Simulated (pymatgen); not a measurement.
# Site occupancy in a powder pattern: S for O in K₃FeO₂

K₃FeO₂ (space group P4₁2₁2, No. 92), a = 6.041 Å and c = 14.068 Å. Kinematic patterns for neutrons of 2.52 Å, with 50 % of the O atoms replaced at random by S. Each pattern is scaled to its strongest line.

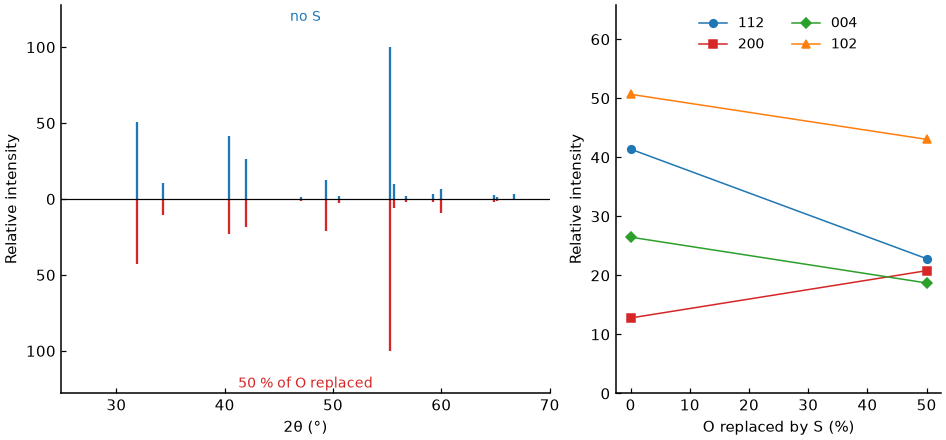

(112) at 40.38° changes most, from 41 % of the strongest line to 23 %. For neutrons O has a scattering length of 5.8 fm and S one of 2.8 fm, so the site's average goes to 4.3 fm. The cell was kept fixed, so the lines stay where they are; in a real solid solution the lattice constants would change too and shift them.

Unless a measurement is named, the values are calculated.

Run times and hardware (pymatgen, neutron powder pattern, K3FeO2): 2 runs, 1.6 to 1.9 s each, on 1 thread of Intel Xeon 6975P-C (Granite Rapids), shared host.
